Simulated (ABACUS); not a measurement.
## MnS: band-structure run (part 1 of 2)

- system: MnS (Fm-3m, 2 atoms in the cell)
- method: Kohn-Sham DFT of a periodic cell, RPBE, GBRV ultrasoft 1.5 PBE, spin-polarised (ABACUS 3.10.1)

The structure derives from an entry of the Crystallography Open Database. It belongs to a series of runs on one base structure; here: bands on the converged density.

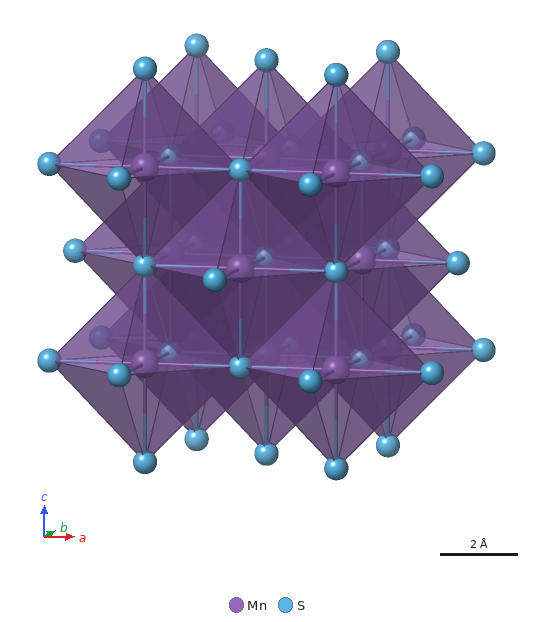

Fig. 1: The structure (polyhedral view of the cell 4 times as large as that of the calculation, set on its symmetry axes, seen slightly off an axis; polyhedra are completed across the faces of the cell).

**Input file**
```
INPUT_PARAMETERS
suffix              MnS
calculation         nscf
basis_type          pw
pseudo_dir          ./
symmetry            -1
dft_functional      GGA_X_RPBE+GGA_C_PBE
ecutwfc             40.0
pseudo_rcut         10
nspin               2
nbands              23
ks_solver           dav
smearing_method     fd
smearing_sigma      0.00367493
scf_thr             1e-08
scf_nmax            100
mixing_type         broyden
mixing_beta         0.4
ecutrho             320.0
init_chg            file
pw_diag_thr         1e-07
out_band            1
kpar                4
```

**File STRU**
```
ATOMIC_SPECIES
Mn 54.9380 mn_pbe_v1.5.uspp.F.UPF
S 32.0600 s_pbe_v1.4.uspp.F.UPF

LATTICE_CONSTANT
1.8897261246

LATTICE_VECTORS
-2.6045000000 0.0000000000 2.6045000000
0.0000000000 2.6045000000 2.6045000000
-2.6045000000 2.6045000000 0.0000000000

ATOMIC_POSITIONS
Direct

Mn
0.0
1
0.0000000000 0.0000000000 0.0000000000 1 1 1 mag 4

S
0.0
1
0.5000000000 0.5000000000 0.5000000000 1 1 1 mag 0
```

**File KPT**
```
K_POINTS
12
Line
0.00000000 0.00000000 0.00000000 10 // G
0.50000000 0.00000000 0.50000000 10 // X
0.50000000 0.25000000 0.75000000 10 // W
0.37500000 0.37500000 0.75000000 10 // K
0.00000000 0.00000000 0.00000000 10 // G
0.50000000 0.50000000 0.50000000 10 // L
0.62500000 0.25000000 0.62500000 10 // U
0.50000000 0.25000000 0.75000000 10 // W
0.50000000 0.50000000 0.50000000 10 // L
0.37500000 0.37500000 0.75000000 1 // K
0.62500000 0.25000000 0.62500000 10 // U
0.50000000 0.00000000 0.50000000 1 // X
```

Run on 4 threads of Intel Xeon (Sapphire Rapids), 16 GiB of memory available, shared host.

Run as:
```bash
OMP_NUM_THREADS=1 mpirun -np 4 abacus > log
```

**What the program printed**
```
ABACUS v3.10.1

               Atomic-orbital Based Ab-initio Computation at UStc

 ------------------------------------------------------------------------------------

 READING GENERAL INFORMATION
                           global_out_dir = OUT.MnS/
                           global_in_card = INPUT
                               pseudo_dir = ./
                              orbital_dir =
                                    DSIZE = 4
                                    GSIZE = 1

 READING UNITCELL INFORMATION
                                    ntype = 2
                  lattice constant (Bohr) = 1.88973
              lattice constant (Angstrom) = 1

 READING ATOM TYPE 1
                               atom label = Mn
                      L=0, number of zeta = 1
                      L=1, number of zeta = 1
                      L=2, number of zeta = 1
             number of atom for this type = 1
               magnetization of element 1 = 4

 READING ATOM TYPE 2
                               atom label = S
                      L=0, number of zeta = 1
                      L=1, number of zeta = 1
                      L=2, number of zeta = 1
             number of atom for this type = 1
               magnetization of element 2 = 0

                        TOTAL ATOM NUMBER = 2
DIRECT COORDINATES
    atom                   x                   y                   z     mag                  vx                  vy                  vz
taud_Mn1            0.0000000000        0.0000000000        0.0000000000  4.0000        0.0000000000        0.0000000000        0.0000000000
taud_S1            0.5000000000        0.5000000000        0.5000000000  0.0000        0.0000000000        0.0000000000        0.0000000000

                          Volume (Bohr^3) = 238.451
                             Volume (A^3) = 35.3348

 Lattice vectors: (Cartesian coordinate: in unit of a_0)
              -2.6045                  +0             +2.6045
                   +0             +2.6045             +2.6045
              -2.6045             +2.6045                  +0
 Reciprocal vectors: (Cartesian coordinate: in unit of 2 pi/a_0)
            -0.191975           -0.191975           +0.191975
            +0.191975           +0.191975           +0.191975
            -0.191975           +0.191975           -0.191975
 The esolver type has been set to : ksdft_pw

                PAO radial cut off (Bohr) = 10

 Read in pseudopotential file is mn_pbe_v1.5.uspp.F.UPF
                     pseudopotential type = US
          exchange-correlation functional = PBE
                 nonlocal core correction = 1
                        valence electrons = 15
                                     lmax = 2
                           number of zeta = 5
                     number of projectors = 6
                           L of projector = 0
                           L of projector = 0
                           L of projector = 1
                           L of projector = 1
                           L of projector = 2
                           L of projector = 2
 XC functional updated to : GGA_X_RPBE+GGA_C_PBE
          exchange-correlation functional = GGA_X_RPBE+GGA_C_PBE
                PAO radial cut off (Bohr) = 10

 Read in pseudopotential file is s_pbe_v1.4.uspp.F.UPF
                     pseudopotential type = US
          exchange-correlation functional = PBE
                 nonlocal core correction = 1
                        valence electrons = 6
                                     lmax = 2
                           number of zeta = 2
                     number of projectors = 6
                           L of projector = 0
                           L of projector = 0
                           L of projector = 1
                           L of projector = 1
                           L of projector = 2
                           L of projector = 2
 XC functional updated to : GGA_X_RPBE+GGA_C_PBE
          exchange-correlation functional = GGA_X_RPBE+GGA_C_PBE
     initial pseudo atomic orbital number = 17
 The readin total magnetization is 4

 SETUP THE ELECTRONS NUMBER
            electron number of element Mn = 15
      total electron number of element Mn = 15
             electron number of element S = 6
       total electron number of element S = 6
            AUTOSET number of electrons:  = 21
                           occupied bands = 11
                                   NBANDS = 23
                                   NLOCAL = 18

%%%%%%%%%%%%%%%%%%%%%%%%%%%%%%%%%%%%%%%%%%%%%%%%%%%%%%%%%%%%%%%%%%%%%%%%%%%%%%%%%%%%%%%%%%%%%%%%%%%%%%%%%%
 Warning: the number of valence electrons in pseudopotential > 7 for Mn: [Ar] 3d5 4s2
 Pseudopotentials with additional electrons can yield (more) accurate outcomes, but may be less efficient.
 If you're confident that your chosen pseudopotential is appropriate, you can safely ignore this warning.
%%%%%%%%%%%%%%%%%%%%%%%%%%%%%%%%%%%%%%%%%%%%%%%%%%%%%%%%%%%%%%%%%%%%%%%%%%%%%%%%%%%%%%%%%%%%%%%%%%%%%%%%%%

 SETUP THE PLANE WAVE BASIS
 energy cutoff for charge/potential (unit:Ry) = 160
            fft grid for charge/potential = [ 30, 30, 30 ]
                        fft grid division = [ 1, 1, 1 ]
        big fft grid for charge/potential = [ 40, 40, 40 ]
                                     nbxx = 64000
                                     nrxx = 27000

 SETUP PLANE WAVES FOR CHARGE/POTENTIAL
                    number of plane waves = 8099
                         number of sticks = 535

 PARALLEL PW FOR CHARGE/POTENTIAL
     PROC   COLUMNS(POT)             PW
        1            535           8099
 --------------- sum -------------------
        1            535           8099
                            number of |g| = 133
                                  max |g| = 14.447
                                  min |g| = 0

 energy cutoff for dense charge/potential (unit:Ry) = 320
      fft grid for dense charge/potential = [ 40, 40, 40 ]
                                     nrxx = 64000

 SETUP PLANE WAVES FOR dense CHARGE/POTENTIAL
                    number of plane waves = 23049
                         number of sticks = 1069

 PARALLEL PW FOR dense CHARGE/POTENTIAL
     PROC   COLUMNS(POT)             PW
        1           1069          23049
 --------------- sum -------------------
        1           1069          23049
                            number of |g| = 264
                                  max |g| = 28.894
                                  min |g| = 0

----------- Double Check Mixing Parameters Begin ------------
mixing_type: broyden
mixing_beta: 0.4
mixing_gg0: 1
mixing_gg0_min: 0.1
mixing_beta_mag: 1.6
mixing_gg0_mag: 0
mixing_ndim: 8
----------- Double Check Mixing Parameters End ------------

 SETUP K-POINTS
                                    nspin = 2
                                   nkstot = 102
K-POINTS DIRECT COORDINATES
 KPOINTS    DIRECT_X    DIRECT_Y    DIRECT_Z  WEIGHT
       1  0.00000000  0.00000000  0.00000000  1.0000
       2  0.05000000  0.00000000  0.05000000  1.0000
       3  0.10000000  0.00000000  0.10000000  1.0000
       4  0.15000000  0.00000000  0.15000000  1.0000
       5  0.20000000  0.00000000  0.20000000  1.0000
       6  0.25000000  0.00000000  0.25000000  1.0000
       7  0.30000000  0.00000000  0.30000000  1.0000
       8  0.35000000  0.00000000  0.35000000  1.0000
       9  0.40000000  0.00000000  0.40000000  1.0000
      10  0.45000000  0.00000000  0.45000000  1.0000
      11  0.50000000  0.00000000  0.50000000  1.0000
      12  0.50000000  0.02500000  0.52500000  1.0000
      13  0.50000000  0.05000000  0.55000000  1.0000
      14  0.50000000  0.07500000  0.57500000  1.0000
      15  0.50000000  0.10000000  0.60000000  1.0000
      16  0.50000000  0.12500000  0.62500000  1.0000
      17  0.50000000  0.15000000  0.65000000  1.0000
      18  0.50000000  0.17500000  0.67500000  1.0000
      19  0.50000000  0.20000000  0.70000000  1.0000
      20  0.50000000  0.22500000  0.72500000  1.0000
      21  0.50000000  0.25000000  0.75000000  1.0000
      22  0.48750000  0.26250000  0.75000000  1.0000
      23  0.47500000  0.27500000  0.75000000  1.0000
      24  0.46250000  0.28750000  0.75000000  1.0000
      25  0.45000000  0.30000000  0.75000000  1.0000
      26  0.43750000  0.31250000  0.75000000  1.0000
      27  0.42500000  0.32500000  0.75000000  1.0000
      28  0.41250000  0.33750000  0.75000000  1.0000
      29  0.40000000  0.35000000  0.75000000  1.0000
      30  0.38750000  0.36250000  0.75000000  1.0000
[... 72 further k points ...]

           k-point number in this process = 26
       minimum distributed K point number = 25
                             nks(nspin=2) = 52
                          nkstot(nspin=2) = 204

[... K-POINTS CARTESIAN COORDINATES: 52 rows ...]

[... K-POINTS DIRECT COORDINATES: 52 rows ...]

 SETUP PLANE WAVES FOR WAVE FUNCTIONS
     energy cutoff for wavefunc (unit:Ry) = 40
              fft grid for wave functions = [ 30, 30, 30 ]
                    number of plane waves = 1411
                         number of sticks = 163

 PARALLEL PW FOR WAVE FUNCTIONS
     PROC   COLUMNS(POT)             PW
        1            163           1411
 --------------- sum -------------------
        1            163           1411

 SETUP NONLOCAL PSEUDOPOTENTIALS IN PLANE WAVE BASIS
 Mn non-local projectors:
 projector 1 L=0
 projector 2 L=0
 projector 3 L=1
 projector 4 L=1
 projector 5 L=2
 projector 6 L=2
 S non-local projectors:
 projector 1 L=0
 projector 2 L=0
 projector 3 L=1
 projector 4 L=1
 projector 5 L=2
 projector 6 L=2
      TOTAL NUMBER OF NONLOCAL PROJECTORS = 36

 Init Non-Local PseudoPotential table :
 Init Non-Local-Pseudopotential done.

                                     npwx = 1036

 Make real space PAO into reciprocal space.
       max mesh points in Pseudopotential = 725
     dq(describe PAO in reciprocal space) = 0.01
                                    max q = 763

 number of pseudo atomic orbitals for Mn is 5
WARNING: norm of atomic wavefunction # 3 of atomic type Mn is 0.999972, renormalized
WARNING: norm of atomic wavefunction # 5 of atomic type Mn is 0.998665, renormalized

 number of pseudo atomic orbitals for S is 2
WARNING: norm of atomic wavefunction # 2 of atomic type S is 0.999995, renormalized

 -------------------------------------------
 NONSELF-CONSISTENT
 -------------------------------------------
                                 init_chg = file
 try to read charge from file
 Read in the charge density: OUT.MnS//MnS-CHARGE-DENSITY.restart
```
